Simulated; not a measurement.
# Atoms in RbLaS₂

RbLaS₂, trigonal, space group R3̄m (No. 166); a = 4.309 Å and c = 22.980 Å. This is the relaxed structure, by HSE06.

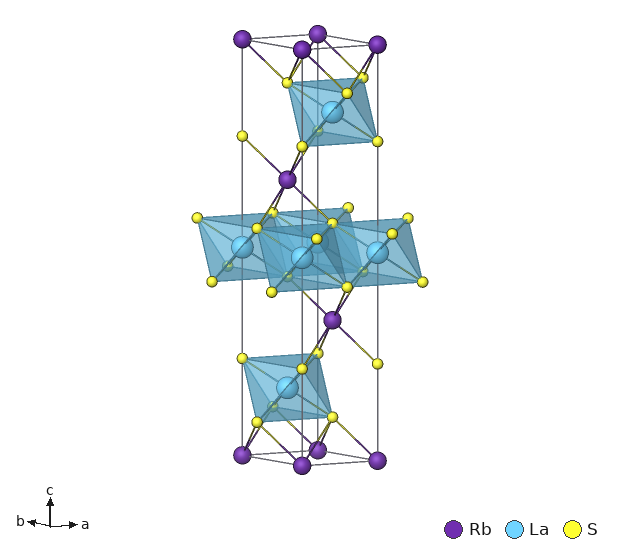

The La atoms sit inside the shaded polyhedra. The frame is the conventional cell. Atoms beyond the cell are drawn where they complete the neighbours of those inside.

Each Rb has six S neighbours, 3.40 Å away. Each La has six S neighbours, 2.91 Å away, at the corners of an octahedron. The LaS₆ octahedra share edges with one another. Each S is bound to three La and three Rb. The bonds link all atoms into one three-dimensional net.

The conventional cell holds 3 formula units in 369.5 Å³, which makes a density of 3.89 g/cm³.

Measured cost: 6.4 min on 4 threads of Arm Neoverse V1, shared host (cell relaxation, HSE06, RbLaS2, 4 atoms, k-mesh 6×6×6, cutoff 420 eV).
